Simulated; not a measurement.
**Run report: WSi$_{2}$, geometry relaxation (part 1 of 2)**

WSi$_{2}$ (I4/mmm, 12 atoms in the cell), computed with DFT, LDA, plane waves, PAW, no spin polarisation.

The structure derives from an entry of the Crystallography Open Database. Figures and captions count atoms from 1; the log counts them from 0 in places.

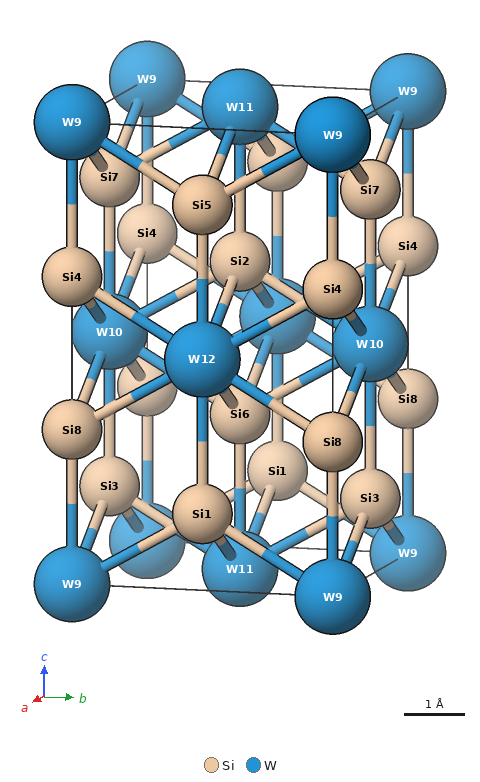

Figure 1. The input geometry (ball-and-stick view of the cell of the calculation, seen slightly off an axis; atoms are numbered from 1 in the order of the input).

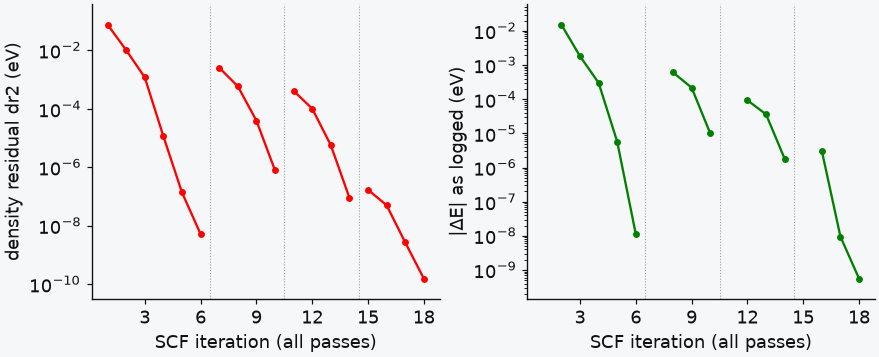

Figure 2. Convergence of the self-consistent field: density residual dr2 and size of the energy change against the SCF iteration. The dotted lines part the SCF passes of the relaxation: geometry steps, rejected trials and re-solves on a re-selected basis. The passes take 6, 4, 4 and 4 iterations.

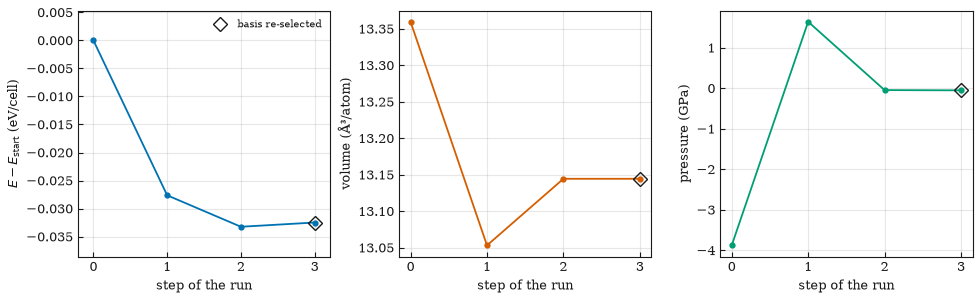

Figure 3. Progress of the relaxation, step by step (the first geometry is step 0 here and step 1 in the log).

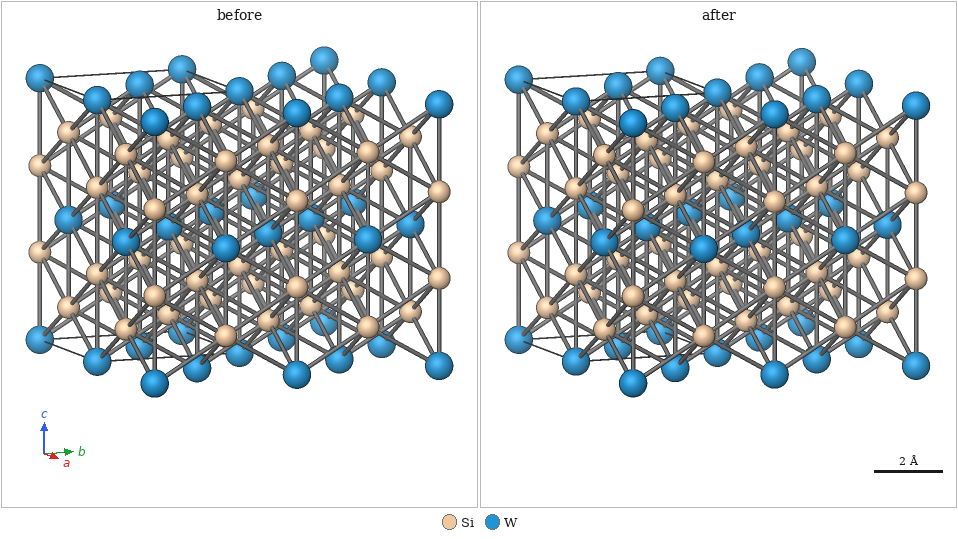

Figure 4. Before (left) and after (right) the relaxation, at one scale (ball-and-stick view of the cell of the calculation, repeated 2 × 2 × 1, seen slightly off an axis). No atom moves by more than 0.005 Å relative to the cell. Cell: a = b 4.529 → 4.505 Å (−0.5 %), c 7.816 → 7.771 Å (−0.6 %). Volume −1.6 %. Distances before and after: Si1–Si5 2.587 → 2.570 Å, Si1–W11 2.608 → 2.593 Å, Si1–W12 2.614 → 2.601 Å, Si1–Si6 2.622 → 2.609 Å. The space group stays I4/mmm (No. 139). Over 2 geometry steps the energy falls by 33.2 meV per cell of the calculation. Largest force component: 0.061 eV/Å at the start, 0.0057 eV/Å at the end. Pressure: −3.88 GPa at the start and −0.05 GPa at the end. A last SCF at the same geometry on a re-selected plane-wave basis shifts the energy by +0.8 meV per cell of the calculation. (Atoms are counted from 1 in the order of the input.)

The input that produced these results follows, with the program's output.

The input:
```yaml
crystal:
  lattice:
    - [3.2024995618, -3.2024995618, 0.0]
    - [-3.2024995618, -3.2024995618, 0.0]
    - [0.0, 0.0, -7.8157325277]
  atoms:
    - { symbol: Si, position: [0.0, 0.5, 0.1655010551] }
    - { symbol: Si, position: [0.5, 0.5, 0.6655010551] }
    - { symbol: Si, position: [0.5, 1.0, 0.1655010551] }
    - { symbol: Si, position: [0.0, 1.0, 0.6655010551] }
    - { symbol: Si, position: [0.0, 0.5, 0.8344989449] }
    - { symbol: Si, position: [0.5, 0.5, 0.3344989449] }
    - { symbol: Si, position: [0.5, 1.0, 0.8344989449] }
    - { symbol: Si, position: [0.0, 1.0, 0.3344989449] }
    - { symbol: W, position: [0.0, 0.0, 0.0] }
    - { symbol: W, position: [0.5, 0.0, 0.5] }
    - { symbol: W, position: [0.5, 0.5, 0.0] }
    - { symbol: W, position: [0.0, 0.5, 0.5] }
kpoints:
  mp_grid: { grid: [8, 8, 4] }
hamiltonian:
  xc: lda
scf:
  occupations: { method: gaussian, width: 0.1 }
output:
  forces: true
  eigenvalues: true
  stress: true
relax:
  adjacent_minimum: "off"
  f_tol: 0.015
  max_steps: 60
  cell: { stress_tol: 0.15 }
```

Command:
```bash
dft run input.yaml --threads 2 --pin off --max-ram 5120MiB --backend cpu --events-out ev --progress --plain --runs-dir out
```

The program's output:
```
Engine: dft, aarch64-unknown-linux-gnu
Pseudopotentials: kind: paw
Pseudopotential: Si, paw, valence charge 4, recommended cutoff 420 eV (normal), Si.paw
Pseudopotential: W, paw, valence charge 14, recommended cutoff 420 eV (normal), W.paw
Functional definition: SPW92
  exchange = slater_x
  correlation = pw_c
Crystal: 12 atoms, lattice volume = 160.316 Å³
Basis set: ecut = 420 eV, 3099 PW (Γ)
Bands: 56, of which v1, the nominal top of the filled ones, is band 44 counted from 1 (43 counted from 0)
Symmetry: 64 space group operations
Space group: I4/mmm (ITA 139), of the structure as read, at distance tolerance 5.4e-5 Å
k-points: 45 of 256
Non-local potential: Si, projectors of the file, l = 0: 2, l = 1: 2, l = 2: 2
Non-local potential: W, projectors of the file, l = 0: 3, l = 1: 2, l = 2: 2, l = 3: 1
PAW form: soft (Blöchl's): semilocal exchange-correlation on the pseudo side does not see the compensation charge
PAW frozen core: Si, regenerated for the run's functional, and the local potential with it (the file was generated under x = pbe(κ = 0.804, μ = 0.2195149727645171), c = pbe(β = 0.06672455060314922))
PAW frozen core: W, regenerated for the run's functional, and the local potential with it (the file was generated under x = pbe(κ = 0.804, μ = 0.2195149727645171), c = pbe(β = 0.06672455060314922))
PAW one-centre angular grid: Si, 110 points (default); XC on 64 Gauss nodes
PAW one-centre angular grid: W, 590 points (default); XC on 64 Gauss nodes
Initial density: superposition of atomic densities (neutral atoms: chi_scale 0, normalization atom), corrected by the library's trained network
Initial wavefunctions: pseudopotential atomic-orbital guess
Functional: x = slater, c = lda
SCF iter   1: F=—  HF=-45393.834513 eV  |F-HF|=—  |Δ(HF+E_count)|=         —  Δρ=6.80e-3  dr2=7.51e-2  ethr=1.77e-3  ⟨swp⟩=7.2  Hψ=10843  notcnv=0  defer=1
preconditioner: auto → Kerker (q_TF=auto, 2.469 Å⁻¹)  [metal: Δε(μ)=0.071 eV  Ē_g=7.586 eV  σ=0.100 eV  W_gap=0.37  n_scr=38 (ndim 8)  ℏωp=21.9 eV  f_vac=0.000  D(μ)=1.27/eV (n_scr^D=2)]
SCF iter   2: F=—  HF=-45393.819335 eV  |F-HF|=—  |Δ(HF+E_count)|=   1.52e-2  Δρ=3.35e-3  dr2=1.01e-2  ethr=8.53e-5  ⟨swp⟩=2.1  Hψ=3437  notcnv=0  defer=3
SCF iter   3: F=—  HF=-45393.817522 eV  |F-HF|=—  |Δ(HF+E_count)|=   1.81e-3  Δρ=1.12e-3  dr2=1.18e-3  ethr=1.14e-5  ⟨swp⟩=2.3  Hψ=3226  notcnv=0  defer=3
SCF iter   4: F=—  HF=-45393.817220 eV  |F-HF|=—  |Δ(HF+E_count)|=   3.02e-4  Δρ=9.68e-5  dr2=1.14e-5  ethr=1.34e-6  ⟨swp⟩=2.6  Hψ=3634  notcnv=0  defer=3
SCF iter   5: F=—  HF=-45393.817215 eV  |F-HF|=—  |Δ(HF+E_count)|=   5.66e-6  Δρ=1.15e-5  dr2=1.37e-7  ethr=1.30e-8  ⟨swp⟩=2.1  Hψ=3432  notcnv=0  defer=3
SCF iter   6: F=-45393.817215 eV  HF=-45393.817215 eV  |F-HF|=1.63e-9  |Δ(HF+E_count)|=   1.11e-8  Δρ=1.89e-6  dr2=5.17e-9  ethr=1.14e-10  ⟨swp⟩=10.2  Hψ=10715  notcnv=0
SCF 1 converged in 6 iterations: F = -45393.817215 eV  dr2 = 5.17e-9
  greatest PAW one-centre occupation: 1.000 electrons in one spin orbital (limit 2), on the W atom at site 11 (counted from 0), in its partial waves of l = 0
relax step   1: F+E_penalty+E_count = -45393.81721459 eV  Δ(F+E_penalty+E_count) = +0.000e0 eV  max|allowed force component| = 6.146e-2 eV/Å  Δτ_max = 0.0000 Å  P = -3.878 GPa  Ω = 160.316 Å³  (6 SCF iters, dr2 threshold 1.00e-7 eV, accepted)
Crystal: 12 atoms, lattice volume = 156.638 Å³
Basis set: ecut = 420 eV, 3057 PW (Γ)
Initial density: handed on by an earlier stage of this run
Initial wavefunctions: those handed on with the density
iter 1 solved again at ethr=3.09e-6 eV; its pass at ethr=3.10e-3 eV (dr2=2.72e-3 eV) is discarded
SCF iter   1: F=—  HF=-45393.845679 eV  |F-HF|=—  |Δ(HF+E_count)|=         —  Δρ=1.05e-3  dr2=2.54e-3  ethr=3.09e-6  ⟨swp⟩=2.0  Hψ=12088  notcnv=0
preconditioner: auto → Kerker (q_TF=auto, 2.478 Å⁻¹)  [metal: Δε(μ)=0.083 eV  Ē_g=7.764 eV  σ=0.100 eV  W_gap=0.41  n_scr=38 (ndim 8)  ℏωp=22.2 eV  f_vac=0.000  D(μ)=1.18/eV (n_scr^D=2)]
SCF iter   2: F=—  HF=-45393.845071 eV  |F-HF|=—  |Δ(HF+E_count)|=   6.07e-4  Δρ=5.67e-4  dr2=5.87e-4  ethr=2.89e-6  ⟨swp⟩=2.2  Hψ=3318  notcnv=0
SCF iter   3: F=—  HF=-45393.844854 eV  |F-HF|=—  |Δ(HF+E_count)|=   2.18e-4  Δρ=1.46e-4  dr2=3.94e-5  ethr=6.67e-7  ⟨swp⟩=2.4  Hψ=3616  notcnv=0
SCF iter   4: F=-45393.844843 eV  HF=-45393.844844 eV  |F-HF|=4.36e-7  |Δ(HF+E_count)|=   1.00e-5  Δρ=2.32e-5  dr2=7.83e-7  ethr=1.36e-9  ⟨swp⟩=6.1  Hψ=11966  notcnv=0
SCF 2 converged in 4 iterations: F = -45393.844843 eV  dr2 = 7.83e-7
relax step   2: F+E_penalty+E_count = -45393.84484327 eV  Δ(F+E_penalty+E_count) = -2.763e-2 eV  max|allowed force component| = 4.104e-2 eV/Å  Δτ_max = 0.0019 Å  P = +1.642 GPa  Ω = 156.638 Å³  energy of the carried Pulay correction = +1.191e-3 eV  (4 SCF iters, dr2 threshold 1.20e-6 eV, accepted)
Crystal: 12 atoms, lattice volume = 157.733 Å³
Basis set: ecut = 420 eV, 3081 PW (Γ)
iter 1 solved again at ethr=5.01e-7 eV; its pass at ethr=3.10e-3 eV (dr2=4.41e-4 eV) is discarded
SCF iter   1: F=—  HF=-45393.850585 eV  |F-HF|=—  |Δ(HF+E_count)|=         —  Δρ=3.78e-4  dr2=4.11e-4  ethr=5.01e-7  ⟨swp⟩=2.9  Hψ=11327  notcnv=0
preconditioner: auto → Kerker (q_TF=auto, 2.475 Å⁻¹)  [metal: Δε(μ)=0.080 eV  Ē_g=7.717 eV  σ=0.100 eV  W_gap=0.40  n_scr=38 (ndim 8)  ℏωp=22.1 eV  f_vac=0.000  D(μ)=1.18/eV (n_scr^D=2)]
SCF iter   2: F=—  HF=-45393.850492 eV  |F-HF|=—  |Δ(HF+E_count)|=   9.32e-5  Δρ=1.96e-4  dr2=1.01e-4  ethr=4.67e-7  ⟨swp⟩=1.6  Hψ=2863  notcnv=0
SCF iter   3: F=—  HF=-45393.850456 eV  |F-HF|=—  |Δ(HF+E_count)|=   3.60e-5  Δρ=4.55e-5  dr2=5.68e-6  ethr=1.15e-7  ⟨swp⟩=2.4  Hψ=3604  notcnv=0
SCF iter   4: F=-45393.850454 eV  HF=-45393.850454 eV  |F-HF|=5.06e-8  |Δ(HF+E_count)|=   1.81e-6  Δρ=7.82e-6  dr2=9.03e-8  ethr=1.36e-9  ⟨swp⟩=7.3  Hψ=10454  notcnv=0
SCF 3 converged in 4 iterations: F = -45393.850454 eV  dr2 = 9.03e-8
relax step   3: F+E_penalty+E_count = -45393.85045400 eV  Δ(F+E_penalty+E_count) = -5.611e-3 eV  max|allowed force component| = 5.704e-3 eV/Å  Δτ_max = 0.0008 Å  P = -0.045 GPa  Ω = 157.733 Å³  energy of the carried Pulay correction = +8.334e-4 eV  (4 SCF iters, dr2 threshold 1.20e-6 eV, accepted)
Initial wavefunctions: pseudopotential atomic-orbital guess (no wavefunctions were taken with the density)
iter 1 solved again at ethr=2.19e-7 eV; its pass at ethr=3.10e-3 eV (dr2=1.93e-4 eV) is discarded
SCF iter   1: F=—  HF=-45393.849701 eV  |F-HF|=—  |Δ(HF+E_count)|=         —  Δρ=2.09e-5  dr2=1.70e-7  ethr=2.19e-7  ⟨swp⟩=3.2  Hψ=16858  notcnv=0
preconditioner: auto → Kerker (q_TF=auto, 2.475 Å⁻¹)  [metal: Δε(μ)=0.079 eV  Ē_g=7.717 eV  σ=0.100 eV  W_gap=0.39  n_scr=38 (ndim 8)  ℏωp=22.1 eV  f_vac=0.000  D(μ)=1.20/eV (n_scr^D=2)]
SCF iter   2: F=—  HF=-45393.849698 eV  |F-HF|=—  |Δ(HF+E_count)|=   3.06e-6  Δρ=1.10e-5  dr2=5.01e-8  ethr=1.93e-10  ⟨swp⟩=2.9  Hψ=4722  notcnv=0
SCF iter   3: F=—  HF=-45393.849698 eV  |F-HF|=—  |Δ(HF+E_count)|=   9.44e-9  Δρ=1.43e-6  dr2=2.69e-9  ethr=5.70e-11  ⟨swp⟩=2.1  Hψ=4445  notcnv=0
SCF iter   4: F=-45393.849698 eV  HF=-45393.849698 eV  |F-HF|=9.46e-11  |Δ(HF+E_count)|=  5.60e-10  Δρ=3.59e-7  dr2=1.56e-10  ethr=1.23e-12  ⟨swp⟩=6.8  Hψ=9427  notcnv=0
SCF 4 converged in 4 iterations: F = -45393.849698 eV  dr2 = 1.56e-10
```

Timing: the run behind this (12 atoms in its input) needed 96 s of wall time on 2 threads of Arm Neoverse N1, with a peak memory of 0.62 GiB. The host was shared, and the program was a development build.
